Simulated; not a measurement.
## Single-point calculation, with input and output: Ba₂Ti₆O₁₃ (part 1 of 3)

System: Ba₂Ti₆O₁₃ (C2/m, 21 atoms in the cell).
Method: DFT r2SCAN, scalar-relativistic, plane waves, PAW, spin-polarised.

The structure derives from a Materials Project entry. Figures and captions count atoms from 1; the log counts them from 0 in places.

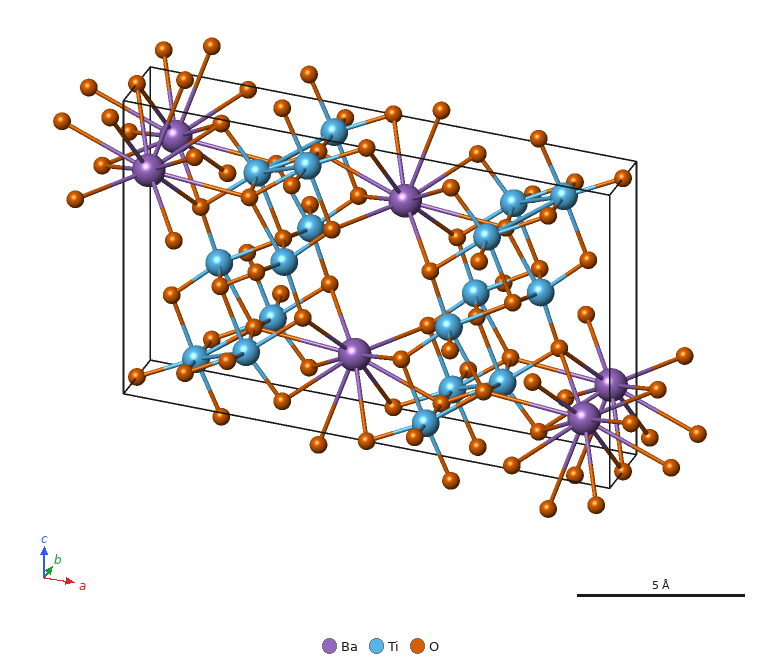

**Figure 1.** The structure (ball-and-stick view of the cell 2 times as large as that of the calculation, set on its symmetry axes, seen slightly off an axis; bonded neighbours outside the cell are drawn too). An atom can appear more than once, as a periodic image.

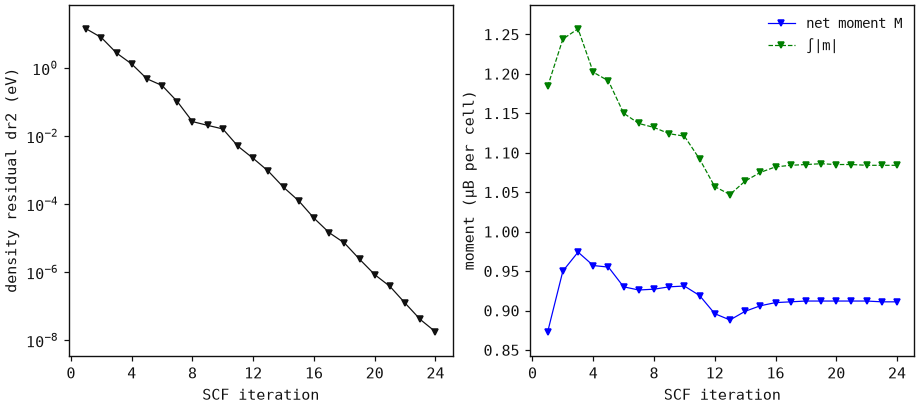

**Figure 2.** Convergence of the self-consistent field: density residual dr2 and magnetic moment against the SCF iteration. The residual falls at every step. The net moment starts and ends at 0.9 μB per cell.

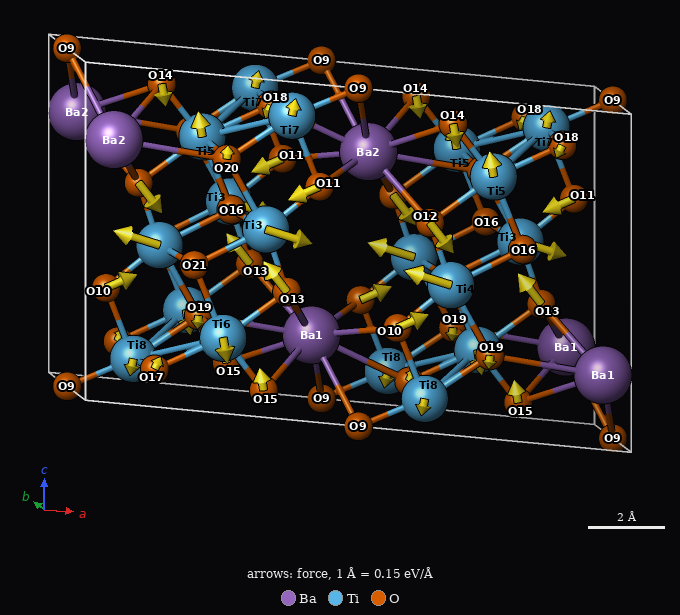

**Figure 3.** Forces on the atoms as yellow arrows (ball-and-stick view of the cell 2 times as large as that of the calculation, set on its symmetry axes, seen slightly off an axis; atoms are numbered from 1 in the order of the input); the smallest are left out. The largest act on Ti3, Ti4 (0.21 eV/Å); O12, O13 (0.17 eV/Å); O10, O11 (0.14 eV/Å); Ti5, Ti6 (0.11 eV/Å), among others. The geometry is not a stationary point of this energy.

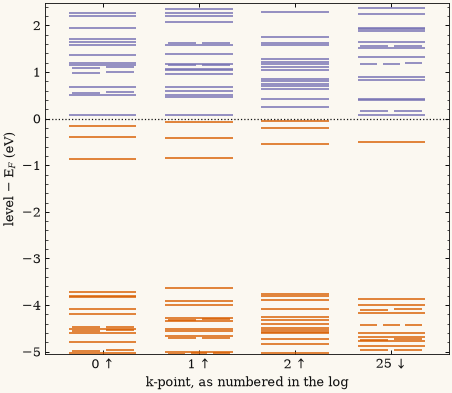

**Figure 4.** Kohn–Sham levels near the Fermi level (dotted) at the few k-points that the log prints; levels within 0.02 eV of each other stand side by side. The system is metallic on the full mesh.

The input that produced these results follows, with the program's output.

**Input file**
```yaml
crystal:
  lattice:
    - [7.5197558518, -1.98181239, 0.0]
    - [7.5197558518, 1.98181239, 0.0]
    - [-1.284827289, 0.0, 9.015322543]
  atoms:
    - { symbol: Ba, position: [0.94781518, 0.94781518, 0.22079293] }
    - { symbol: Ba, position: [0.05218482, 0.05218482, 0.77920707] }
    - { symbol: Ti, position: [0.3305952, 0.3305952, 0.55628894] }
    - { symbol: Ti, position: [0.6694048, 0.6694048, 0.44371106] }
    - { symbol: Ti, position: [0.74783395, 0.74783395, 0.77660073], spin: 1.0 }
    - { symbol: Ti, position: [0.25216605, 0.25216605, 0.22339927], spin: 1.0 }
    - { symbol: Ti, position: [0.37849791, 0.37849791, 0.89992681] }
    - { symbol: Ti, position: [0.62150209, 0.62150209, 0.10007319] }
    - { symbol: O, position: [0.5, 0.5, 0.0] }
    - { symbol: O, position: [0.57148603, 0.57148603, 0.30204083] }
    - { symbol: O, position: [0.42851397, 0.42851397, 0.69795917] }
    - { symbol: O, position: [0.63113819, 0.63113819, 0.6221052] }
    - { symbol: O, position: [0.36886181, 0.36886181, 0.3778948] }
    - { symbol: O, position: [0.67358943, 0.67358943, 0.92042886] }
    - { symbol: O, position: [0.32641057, 0.32641057, 0.07957114] }
    - { symbol: O, position: [0.80082294, 0.80082294, 0.56927678] }
    - { symbol: O, position: [0.12648046, 0.12648046, 0.11108848] }
    - { symbol: O, position: [0.87351954, 0.87351954, 0.88891152] }
    - { symbol: O, position: [0.74096621, 0.74096621, 0.24649205] }
    - { symbol: O, position: [0.25903379, 0.25903379, 0.75350795] }
    - { symbol: O, position: [0.19917706, 0.19917706, 0.43072322] }
basis:
  ecutwfc: 500
kpoints:
  mp_grid: { grid: [6, 6, 2] }
hamiltonian:
  xc: r2scan
scf:
  occupations: { method: gaussian, width: 0.1 }
  lower_state_search: "off"
output:
  forces: true
  stress: true
  eigenvalues: true
  populations: true
magnetization:
  spin_polarized: true
```

Command:
```bash
dft run input.yaml --threads 4 --pin off --max-ram 10240MiB --backend cpu --events-out ev --progress --plain --runs-dir out
```

**The program's output**
```
Engine: dft, x86_64-unknown-linux-gnu
Pseudopotentials: kind: paw
Pseudopotential: Ba, paw, valence charge 10, recommended cutoff 500 eV (meta_gga), Ba.paw
Pseudopotential: Ti, paw, valence charge 12, recommended cutoff 500 eV (meta_gga), Ti.paw
Pseudopotential: O, paw, valence charge 6, recommended cutoff 500 eV (meta_gga), O.paw
Functional definition: r2SCAN
  parameter k0 = 0.174
  parameter k1 = 0.065
  parameter a1 = 4.9479
  exchange = r2scan_x(k0 = k0, k1 = k1, a1 = a1)
  correlation = r2scan_c
Crystal: 21 atoms, lattice volume = 268.706 Å³
Basis set: ecut = 500 eV, 6805 PW (Γ), exchange–correlation on 240×240×288 points (64 copies of the dense FFT grid, shifted against one another)
Bands: 107, of which v1, the nominal top of the filled ones, is band 85 counted from 1 (84 counted from 0)
Symmetry: 4 space group operations
Space group: C2/m (ITA 12), of the structure as read, at distance tolerance 6.5e-5 Å
Magnetic group: BNS 12.58 (UNI 65), of the structure as read, at distance tolerance 6.5e-5 Å
k-points: 26 of 72
Non-local potential: Ba, projectors of the file, l = 0: 3, l = 1: 2, l = 2: 2, l = 3: 2
Non-local potential: Ti, projectors of the file, l = 0: 3, l = 1: 2, l = 2: 3, l = 3: 1
Non-local potential: O, projectors of the file, l = 0: 2, l = 1: 2, l = 2: 1
PAW form: soft (Blöchl's): semilocal exchange-correlation on the pseudo side does not see the compensation charge
PAW frozen core: Ba, regenerated for the run's functional (the file was generated under x = pbe(κ = 0.804, μ = 0.2195149727645171), c = pbe(β = 0.06672455060314922))
PAW frozen core: Ti, regenerated for the run's functional (the file was generated under x = pbe(κ = 0.804, μ = 0.2195149727645171), c = pbe(β = 0.06672455060314922))
PAW frozen core: O, regenerated for the run's functional (the file was generated under x = pbe(κ = 0.804, μ = 0.2195149727645171), c = pbe(β = 0.06672455060314922))
PAW one-centre angular grid: Ba, 302 points (default); XC on 160 Gauss nodes
PAW one-centre angular grid: Ti, 590 points (default); XC on 160 Gauss nodes
PAW one-centre angular grid: O, 302 points (default); XC on 160 Gauss nodes
Initial density: superposition of atomic densities (chi_scale 0.1, normalization cell, long waves kept (reshape's long-wave potential 0.21 eV rms))
Starting moments: Σ|m| = 2 μB on 2 of 21 sites
Initial wavefunctions: pseudopotential atomic-orbital guess
Functional: x = r2scan, c = r2scan; τ floored in thin density (d = 2e-4 eV/Å³)
```

The r2SCAN single point behind this (21 atoms in its input) took 3.1 min (wall time) on 4 threads of Intel Xeon at 2.7 GHz, with a peak memory of 3 GiB. The host was shared, and the program was a development build.
